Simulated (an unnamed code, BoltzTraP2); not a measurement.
# SrGaGeH: deformation potentials from strained cells

Aim: how do the band edges of SrGaGeH move and split under small strains? The cell was relaxed beforehand at this level; its volume lies 9.0 % under that of the starting entry.

Main program and level: unnamed code; DFT LDA, scalar-relativistic, plane waves, PAW.

## 1. The starting structure

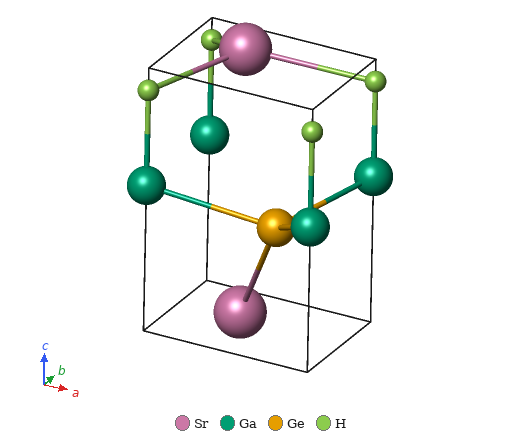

The cell as given, slightly off an axis (strontium pink, gallium teal, germanium orange, hydrogen green). Some periodic images of atoms are drawn too.

## 2. Tighter thresholds

The runs that follow take small differences, which need a base closer to rest than an ordinary relaxation gives.

Contents of input.yaml:

```yaml
crystal:
  lattice:
    - [4.1528468857, 0.0, 0.0]
    - [-2.0764234429, 3.5964709011, 0.0]
    - [0.0, 0.0, 4.7822794829]
  atoms:
    - { symbol: Sr, position: [0.3333333333, 0.6666666667, -0.0038855272] }
    - { symbol: Ga, position: [0.0, 0.0, 0.5534825398] }
    - { symbol: Ge, position: [0.6666666667, 0.3333333333, 0.4339272938] }
    - { symbol: H, position: [0.0, 0.0, 0.9150756936] }
kpoints:
  mp_grid: { grid: [12, 12, 8] }
hamiltonian:
  xc: lda
scf:
  occupations: { method: fixed }
output:
  forces: true
  stress: true
  eigenvalues: true
relax:
  adjacent_minimum: "off"
  f_tol: 0.001
  max_steps: 60
  cell: { stress_tol: 0.01 }
```

Started as:

```
$ dft run input.yaml --threads 2 --pin off --max-ram 5120MiB --backend cpu --events-out ev --progress --plain --runs-dir out
```

Numbers of over 12 decimals in the logs are rounded to 6 here.

What it wrote:

```text
Engine: dft, aarch64-unknown-linux-gnu
Pseudopotentials: kind: paw
Pseudopotential: Sr, paw, valence charge 10, recommended cutoff 420 eV (normal), Sr.paw
Pseudopotential: Ga, paw, valence charge 13, recommended cutoff 420 eV (normal), Ga.paw
Pseudopotential: Ge, paw, valence charge 14, recommended cutoff 420 eV (normal), Ge.paw
[...]
cell:  # Å, volume = 71.4374 Å³
    - [4.152296, 2.8863623236156735e-11, 0]
    - [-2.076148, 3.595994, 0]
    - [0, 0, 4.784301]
  atoms:
    - { symbol: Sr, position: [0.333333, 0.666667, -0.00394501] }
    - { symbol: Ga, position: [0, 0, 0.553487] }
    - { symbol: Ge, position: [0.666667, 0.333333, 0.433987] }
    - { symbol: H, position: [0, 0, 0.915071] }
[key lines of the parts left out:]
SCF converged after 6 iterations
Free energy (F): -11384.896725 eV
Fermi energy:    9.374022 eV
P = ⅓ Tr σ = 0.0016 GPa (0.016 kbar)
```

It took 50 s on 2 threads of Arm Neoverse V2, shared host; peak memory 0.53 GiB; 100 s of CPU time.

Little changed from the start: no atom moved by 0.005 Å and no cell edge by 0.1 %.

Numbers from this step:

| Item | Value |
| --- | --- |
| free energy | -11384.8967 eV |
| pressure | 0.001586 GPa |
| energy per atom | -2846.2242 eV |
| volume per atom | 17.86 Å³ |
| VBM k | 0, 0, -0.5 |
| CBM k | 0, -0.5, 0 |
| gap on the ground-state mesh | 0.3426 eV |
| direct gap on the ground-state mesh | 0.4652 eV |

## 3. Curvature at the band edges

The curvature is taken from levels at small steps around each extremum, in 13 directions and at two step lengths.

Contents of input.yaml:

```yaml
crystal:
  lattice:
    - [4.1522960496, 0.0, 0.0]
    - [-2.0761480248, 3.595993863, 0.0]
    - [0.0, 0.0, 4.7843007322]
  atoms:
    - { symbol: Sr, position: [0.3333333333, 0.6666666667, -0.0039450062] }
    - { symbol: Ga, position: [0.0, 0.0, 0.5534867155] }
    - { symbol: Ge, position: [0.6666666667, 0.3333333333, 0.4339873791] }
    - { symbol: H, position: [0.0, 0.0, 0.9150709115] }
kpoints:
  mp_grid: { grid: [12, 12, 8] }
hamiltonian:
  xc: lda
scf:
  occupations: { method: gaussian, width: 0.01 }
  n_extra_bands: 10
output:
  eigenvalues: true
  eigenstates:
    kpoints:
      - [0.0, -0.5, 0.0]
      - [0.005286868, -0.502643434, 0.0]
      - [0.0, -0.495421438, 0.0]
      - [0.0, -0.5, 0.006091561]
      - [0.00373838, -0.498631658, 0.0]
      - [0.00373838, -0.505106722, 0.0]
      - [0.00373838, -0.50186919, 0.004307384]
      - [0.00373838, -0.50186919, -0.004307384]
      [... 204 more points cut here ...]
checkpoint:
  read: start.run
  write: ck
  compress: false
  write_wavefunctions: false
  write_every: 100000
```

What it wrote:

```text
[...]
Crystal: 4 atoms, lattice volume = 71.437 Å³
Basis set: ecut = 420 eV, 1389 PW (Γ)
Bands: 29, of which v1, the nominal top of the filled ones, is band 19 counted from 1 (18 counted from 0)
Symmetry: 6 space group operations
[...]
k-points: 131 of 1152 (time reversal used)
[...]
--- Band table (eV; the first three rows and the last of 131) ---
  k-point 0: bands = [... 15 lower, 4.4693, 7.4537, 8.4967, 8.4967, 9.9898, 12.7187, 12.7187, 13.5506, ... 6 higher]
  k-point 1: bands = [... 15 lower, 4.1521, 7.7276, 8.5653, 8.5653, 10.0833, 12.2304, 12.2304, 13.4702, ... 6 higher]
  k-point 2: bands = [... 15 lower, 3.4997, 8.2998, 8.7538, 8.7538, 10.2540, 11.6005, 11.6005, 12.8358, ... 6 higher]
  k-point 130: bands = [... 15 lower, 1.8888, 4.9572, 6.0114, 7.8193, 11.7432, 13.3543, 13.7486, 14.3263, ... 6 higher]
[key lines of the parts left out:]
SCF converged after 3 iterations
Free energy (F): -11384.896725 eV
Fermi energy:    9.545184 eV
```

It took 25 s on 2 threads; peak memory 0.53 GiB.

This step gave:

```yaml
gap: 0.3426 eV
least_direct_gap_at_the_extrema: 0.4652 eV
```

Principal masses from central differences at 0.008 and 0.03 1/Å; none where several bands meet, where no mass tensor could be fitted or where the gap at the point is too small for a parabola. Band extrema:

```
      band  point  k1    k2    k3  valleys in the zone  degeneracy  E - E_VBM (eV)  direct gap there (eV)  m1 (m_e)  m2 (m_e)  m3 (m_e)  DOS mass of one valley (m_e)  conductivity mass (m_e)  non-parabolicity (1/eV)
conduction      M   0  -0.5     0                    3           1          0.3426                   1.31     0.123      0.33      9.09                         0.716                    0.266                        -
conduction      A   0     0  -0.5                    1           1          0.4652                 0.4652    0.0347    0.0347     0.137                        0.0549                   0.0462                      1.8
conduction      Γ   0     0     0                    1           1          0.6158                  1.493    0.0926    0.0927         1                         0.205                    0.133                     0.75
   valence      A   0     0  -0.5                    1           1               0                 0.4652     0.124     0.246     0.249                         0.197                    0.186                        -
```

The refined gap is 0.343 eV, within a few meV of the value on the ground-state mesh.

## 4. Strained cell: uniform, +0.5 %

Uniform scaling of the cell gives the volume potentials and the stiffness against it.

The cell differs from the one that the last finished run ended in (a 4.152 → 4.173 Å, b 4.152 → 4.173 Å, c 4.784 → 4.808 Å).

Contents of input.yaml:

```yaml
crystal:
  lattice:
    - [4.1730575299, 0.0, 0.0]
    - [-2.086528765, 3.6139738323, 0.0]
    - [0.0, 0.0, 4.8082222359]
  atoms:
    - { symbol: Sr, position: [0.3333333333, 0.6666666667, -0.0039450062] }
    - { symbol: Ga, position: [0.0, 0.0, 0.5534867155] }
    - { symbol: Ge, position: [0.6666666667, 0.3333333333, 0.4339873791] }
    - { symbol: H, position: [0.0, 0.0, 0.9150709115] }
kpoints:
  mp_grid: { grid: [9, 9, 6] }
hamiltonian:
  xc: lda
scf:
  occupations: { method: gaussian, width: 0.01 }
  n_extra_bands: 7
output:
  forces: true
  stress: true
  eigenvalues: true
  eigenstates:
    kpoints:
      - [0.5, 0.5, 0.0]
      - [0.0, 0.5, 0.0]
      - [0.5, 0.0, 0.0]
      - [0.0, 0.0, 0.5]
      - [0.0, 0.0, 0.0]
      - [0.0, 0.0, 0.5]
  write_potential: true
  volumetric_format: npy
relax:
  adjacent_minimum: "off"
  f_tol: 0.002
  max_steps: 30
```

What it wrote:

```text
[...]
--- Relaxed structure (5 steps of the walk, 4 accepted, 0 SCFs on fresh bases) ---
  F+E_penalty+E_count = -11384.89211152 eV   max|allowed force component| = 4.857e-4 eV/Å
  atoms:
    - { symbol: Sr, position: [0.333333, 0.666667, -0.00344964] }
    - { symbol: Ga, position: [0, 0, 0.553867] }
    - { symbol: Ge, position: [0.666667, 0.333333, 0.434228] }
    - { symbol: H, position: [0, 0, 0.913955] }
[key lines of the parts left out:]
SCF converged after 3 iterations
Free energy (F): -11384.892112 eV
Fermi energy:    9.371107 eV
P = ⅓ Tr σ = -0.8967 GPa (-8.967 kbar)
```

It took 27 s on 2 threads; peak memory 0.45 GiB; 54 s of CPU time.

The steps of the relaxation:

```csv
step,energy less that of the first step (eV),largest force component (eV/Å)
1,0.0000,0.0337
2,-0.0001,0.0150
3,-0.0001,0.0134
4,-0.0001,0.0027
5,-0.0001,0.0005
```

Relaxation step 3 was tried and not accepted.

Forces are held to the 6 operations that the run works with; a distortion that breaks them can't arise in this run.

The relaxed structure:

```
Sr Ga Ge H
1.0
     4.17306    0.00000    0.00000
    -2.08653    3.61397    0.00000
     0.00000    0.00000    4.80822
Sr Ga Ge H
1 1 1 1
Direct
  0.33333 0.66667 0.99655
  0.00000 0.00000 0.55387
  0.66667 0.33333 0.43423
  0.00000 0.00000 0.91395
```

From the run's Fermi level; bands 1 to 19 are filled. Levels at the listed points:

```
 k1   k2   k3  band 17 (eV)  band 18 (eV)  band 19 (eV)  band 20 (eV)  band 21 (eV)  band 22 (eV)
0.5  0.5    0        -3.679        -2.032        -1.121        0.1616         1.484         2.672
  0  0.5    0        -3.679        -2.032        -1.121        0.1616         1.484         2.672
0.5    0    0        -3.679        -2.032        -1.121        0.1616         1.484         2.672
  0    0  0.5       -0.4341       -0.4341       -0.1786        0.1961         1.409         1.409
  0    0    0        -2.083         -1.04         -1.04        0.3924         3.136         3.136
  0    0  0.5       -0.4341       -0.4341       -0.1786        0.1961         1.409         1.409
```

The pressure is -0.90 GPa.

## 5. Strained cell: uniform, -0.5 %

The opposite sign, so that central differences cancel the even orders.

The cell differs from the one that the last finished run ended in (a 4.173 → 4.132 Å, b 4.173 → 4.132 Å, c 4.808 → 4.760 Å).

Changes to input.yaml since step 4:

```diff
@@ -2,5 +2,5 @@
   lattice:
-    - [4.1730575299, 0.0, 0.0]
-    - [-2.086528765, 3.6139738323, 0.0]
-    - [0.0, 0.0, 4.8082222359]
+    - [4.1315345694, 0.0, 0.0]
+    - [-2.0657672847, 3.5780138937, 0.0]
+    - [0.0, 0.0, 4.7603792286]
   atoms:
```

What it wrote:

```text
[...]
Crystal: 4 atoms, lattice volume = 70.371 Å³
Basis set: ecut = 420 eV, 1347 PW (Γ)
Bands: 26, of which v1, the nominal top of the filled ones, is band 19 counted from 1 (18 counted from 0)
Symmetry: 6 space group operations
[...]
k-points: 62 of 486 (time reversal used)
[...]
--- Relaxed structure (6 steps of the walk, 4 accepted, 0 SCFs on fresh bases) ---
  F+E_penalty+E_count = -11384.89209797 eV   max|allowed force component| = 5.230e-5 eV/Å
  atoms:
    - { symbol: Sr, position: [0.333333, 0.666667, -0.0043646] }
    - { symbol: Ga, position: [0, 0, 0.553092] }
    - { symbol: Ge, position: [0.666667, 0.333333, 0.433802] }
    - { symbol: H, position: [0, 0, 0.916070] }
[key lines of the parts left out:]
SCF converged after 5 iterations
Free energy (F): -11384.892098 eV
Fermi energy:    9.744647 eV
P = ⅓ Tr σ = 0.9487 GPa (9.487 kbar)
```

It took 28 s on 2 threads; peak memory 0.45 GiB.

Hardly anything moved in the relaxation; the energy changed by under 0.2 meV an atom.

From the run's Fermi level; bands 1 to 19 are filled. Levels at the listed points:

```csv
k1,k2,k3,band 17 (eV),band 18 (eV),band 19 (eV),band 20 (eV),band 21 (eV),band 22 (eV)
0.5,0.5,0,-3.742,-2.083,-1.178,0.1588,1.552,2.735
0,0.5,0,-3.742,-2.083,-1.178,0.1588,1.552,2.735
0.5,0,0,-3.742,-2.083,-1.178,0.1588,1.552,2.735
0,0,0.5,-0.4443,-0.4443,-0.1853,0.3725,1.4,1.4
0,0,0,-2.121,-1.079,-1.079,0.4752,3.19,3.19
0,0,0.5,-0.4443,-0.4443,-0.1853,0.3725,1.4,1.4
```

The pressure is 0.95 GPa.

## 6. Strained cell: along x, +0.5 %

A stretch along x gives the potentials and stresses for that axis.

The cell differs from the one that the last finished run ended in (a 4.132 → 4.173 Å, b 4.132 → 4.157 Å, c 4.760 → 4.784 Å).

Changes to input.yaml since step 5:

```diff
@@ -2,5 +2,5 @@
   lattice:
-    - [4.1315345694, 0.0, 0.0]
-    - [-2.0657672847, 3.5780138937, 0.0]
-    - [0.0, 0.0, 4.7603792286]
+    - [4.1730575299, 0.0, 0.0]
+    - [-2.086528765, 3.595993863, 0.0]
+    - [0.0, 0.0, 4.7843007322]
   atoms:
```

What it wrote:

```text
[...]
Crystal: 4 atoms, lattice volume = 71.795 Å³
Basis set: ecut = 420 eV, 1389 PW (Γ)
Bands: 26, of which v1, the nominal top of the filled ones, is band 19 counted from 1 (18 counted from 0)
Symmetry: 2 space group operations
[...]
k-points: 140 of 486 (time reversal used)
[...]
--- Relaxed structure (4 steps of the walk, 3 accepted, 0 SCFs on fresh bases) ---
  F+E_penalty+E_count = -11384.89434564 eV   max|allowed force component| = 4.058e-4 eV/Å
  atoms:
    - { symbol: Sr, position: [0.333646, 0.667292, -0.00385633] }
    - { symbol: Ga, position: [7.675839664942448e-6, 1.535167932988489e-5, 0.553472] }
    - { symbol: Ge, position: [0.666426, 0.332852, 0.433955] }
    - { symbol: H, position: [-7.978712865399825e-5, -0.000159574, 0.915029] }
[key lines of the parts left out:]
SCF converged after 3 iterations
Free energy (F): -11384.894346 eV
Fermi energy:    9.479414 eV
P = ⅓ Tr σ = -0.3611 GPa (-3.611 kbar)
```

The job ended after 52 s (2 threads; peak memory 0.56 GiB).

No atom moved by 0.005 Å in the relaxation.

From the run's Fermi level; bands 1 to 19 are filled. Levels at the listed points:

```csv
k1,k2,k3,band 17 (eV),band 18 (eV),band 19 (eV),band 20 (eV),band 21 (eV),band 22 (eV)
0.5,0.5,0,-3.674,-2.025,-1.12,0.181,1.535,2.71
0,0.5,0,-3.676,-2.067,-1.116,0.1485,1.513,2.729
0.5,0,0,-3.674,-2.025,-1.12,0.181,1.535,2.71
0,0,0.5,-0.4463,-0.4162,-0.1607,0.2474,1.396,1.425
0,0,0,-2.07,-1.067,-1.032,0.4185,3.146,3.172
0,0,0.5,-0.4463,-0.4162,-0.1607,0.2474,1.396,1.425
```

## 7. Strained cell: along x, -0.5 %

The same strain reversed: the difference of the two runs gives the linear term.

The cell differs from the one that the last finished run ended in (a 4.173 → 4.132 Å, b 4.157 → 4.147 Å, γ 120.1 → 119.9°).

Changes to input.yaml since step 6:

```diff
@@ -2,4 +2,4 @@
   lattice:
-    - [4.1730575299, 0.0, 0.0]
-    - [-2.086528765, 3.595993863, 0.0]
+    - [4.1315345694, 0.0, 0.0]
+    - [-2.0657672847, 3.595993863, 0.0]
     - [0.0, 0.0, 4.7843007322]
```

What it wrote:

```text
[...]
Crystal: 4 atoms, lattice volume = 71.080 Å³
Basis set: ecut = 420 eV, 1365 PW (Γ)
Bands: 26, of which v1, the nominal top of the filled ones, is band 19 counted from 1 (18 counted from 0)
Symmetry: 2 space group operations
[...]
k-points: 140 of 486 (time reversal used)
[...]
--- Relaxed structure (5 steps of the walk, 3 accepted, 0 SCFs on fresh bases) ---
  F+E_penalty+E_count = -11384.89431153 eV   max|allowed force component| = 1.381e-4 eV/Å
  atoms:
    - { symbol: Sr, position: [0.333015, 0.666030, -0.00396492] }
    - { symbol: Ga, position: [-1.832097146263924e-5, -3.664194292527848e-5, 0.553503] }
    - { symbol: Ge, position: [0.666920, 0.333840, 0.434061] }
    - { symbol: H, position: [8.319697014453893e-5, 0.000166394, 0.915001] }
[key lines of the parts left out:]
SCF converged after 5 iterations
Free energy (F): -11384.894312 eV
Fermi energy:    9.612028 eV
P = ⅓ Tr σ = 0.3599 GPa (3.599 kbar)
```

Wall time 61 s (2 threads); peak memory 0.56 GiB; 2 min of CPU time.

No atom moved by 0.005 Å in the relaxation.

From the run's Fermi level; bands 1 to 19 are filled. Levels at the listed points:

```
 k1   k2   k3  band 17 (eV)  band 18 (eV)  band 19 (eV)  band 20 (eV)  band 21 (eV)  band 22 (eV)
0.5  0.5    0        -3.725        -2.069        -1.157        0.1608         1.522         2.718
  0  0.5    0        -3.723        -2.025        -1.161         0.192         1.546         2.699
0.5    0    0        -3.725        -2.069        -1.157        0.1608         1.522         2.718
  0    0  0.5        -0.442       -0.4094       -0.1822        0.3381         1.409         1.435
  0    0    0        -2.113        -1.066        -1.028        0.4701         3.176         3.201
  0    0  0.5        -0.442       -0.4094       -0.1822        0.3381         1.409         1.435
```

## 8. Strained cell: along z, +0.5 %

A stretch along z gives the potentials and stresses for that axis.

The cell differs from the one that the last finished run ended in (a 4.132 → 4.152 Å, c 4.784 → 4.808 Å; other edges change by under 0.2 %).

Changes to input.yaml since step 7:

```diff
@@ -2,5 +2,5 @@
   lattice:
-    - [4.1315345694, 0.0, 0.0]
-    - [-2.0657672847, 3.595993863, 0.0]
-    - [0.0, 0.0, 4.7843007322]
+    - [4.1522960496, 0.0, 0.0]
+    - [-2.0761480248, 3.595993863, 0.0]
+    - [0.0, 0.0, 4.8082222359]
   atoms:
```

What it wrote:

```text
[...]
Crystal: 4 atoms, lattice volume = 71.795 Å³
Basis set: ecut = 420 eV, 1391 PW (Γ)
Bands: 26, of which v1, the nominal top of the filled ones, is band 19 counted from 1 (18 counted from 0)
Symmetry: 6 space group operations
[...]
k-points: 62 of 486 (time reversal used)
[...]
--- Relaxed structure (6 steps of the walk, 6 accepted, 0 SCFs on fresh bases) ---
  F+E_penalty+E_count = -11384.89474062 eV   max|allowed force component| = 6.161e-5 eV/Å
  atoms:
    - { symbol: Sr, position: [0.333333, 0.666667, -0.00358013] }
    - { symbol: Ga, position: [0, 0, 0.553904] }
    - { symbol: Ge, position: [0.666667, 0.333333, 0.434324] }
    - { symbol: H, position: [0, 0, 0.913952] }
[key lines of the parts left out:]
SCF converged after 2 iterations
Free energy (F): -11384.894741 eV
Fermi energy:    9.495178 eV
P = ⅓ Tr σ = -0.2061 GPa (-2.061 kbar)
```

It took 30 s on 2 threads; peak memory 0.45 GiB.

From the run's Fermi level; bands 1 to 19 are filled. Levels at the listed points:

```csv
k1,k2,k3,band 17 (eV),band 18 (eV),band 19 (eV),band 20 (eV),band 21 (eV),band 22 (eV)
0.5,0.5,0,-3.721,-2.04,-1.154,0.1701,1.493,2.675
0,0.5,0,-3.721,-2.04,-1.154,0.1701,1.493,2.675
0.5,0,0,-3.721,-2.04,-1.154,0.1701,1.493,2.675
0,0,0.5,-0.4215,-0.4215,-0.1932,0.293,1.428,1.428
0,0,0,-2.119,-1.03,-1.03,0.4511,3.172,3.172
0,0,0.5,-0.4215,-0.4215,-0.1932,0.293,1.428,1.428
```

[end of part 1 of 2]

[Launcher and loader lines and one remark on files are left out of these logs.]

[Logs are printed without paths, hosts, clocks, repeated set-up lines and the standing remarks that a program may print on its own settings, such as how far it seeks lower states.]

[Hosts, paths, dates, database ids (printed as entryN), source tags and the programs' standing remarks are cut or masked in the printed files.]
